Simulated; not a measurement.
# The band structure of KLuS₂

KLuS₂, trigonal, space group R3̄m (No. 166), a = 3.949 Å and c = 21.871 Å. These bands were calculated with the LDA functional (a plane-wave cutoff of 420 eV and 9 × 9 × 9 k-points). Dots are the computed points. Zero is the top of the valence band.

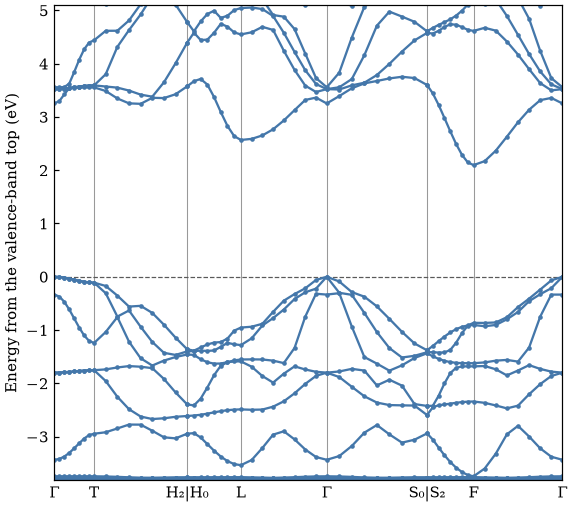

On the lines shown, the highest filled state is at Γ, the lowest empty one at F. That makes an indirect gap of 2.10 eV. Vertical transitions start at 2.96 eV, at F. Gaps from LDA tend to fall short of measured ones, often by a third or more.

Measured cost of the runs behind these results (LDA, KLuS2, 4 atoms, k-mesh 9×9×9, cutoff 420 eV), all on 2 threads of Intel Xeon Platinum 8488C (Sapphire Rapids), shared host:

| run | dense mesh | wall time |
| --- | --- | --- |
| SCF | – | 5.7 s |
| SCF, dense-mesh levels and bands, from a saved state | 18×18×18 | 24 s |
